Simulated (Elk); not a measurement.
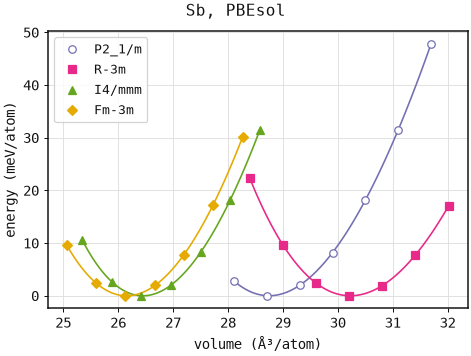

The figure shows the energy against volume, with one curve for each structure, for Sb. Each energy curve has its own zero, so the curves don't rank the structures.

Calculation (Elk 11.2.3 (patched build)): all-electron LAPW DFT, no spin polarisation; energies at scaled volumes of the given cell, shape and fractions fixed, counted from the fit's minimum, third-order Birch-Murnaghan fit. Level: PBEsol.

- occupations: Fermi–Dirac
- smearing width: 0.05 eV
- potentials: APW+lo converged

Settings that differ: P2_1/m: k mesh 9×6×6; R-3m: k mesh 8×8×8; I4/mmm: k mesh 12×12×12; Fm-3m: k mesh 10×10×10.

### Order the curves by fitted equilibrium volume, smallest first.

Fm-3m 26.153, I4/mmm 26.449, P2_1/m 28.747, R-3m 30.228 Å³/atom.

### Order the curves by fitted bulk modulus, smallest first.

R-3m 57.4, P2_1/m 60.7, Fm-3m 63.7, I4/mmm 67.9 GPa.

Note: shape and atomic fractions are frozen while scaling, which makes layered, chain and framework solids too stiff.

Wall times: PBEsol single point (3 runs), 89 s to 21 min each; PBEsol equation of state (2 atoms), 13 min. They ran on 2 threads of Arm Neoverse V2. Launch command: `OMP_NUM_THREADS=2 elk`. This isn't a like-for-like benchmark. The hosts were shared with other jobs.
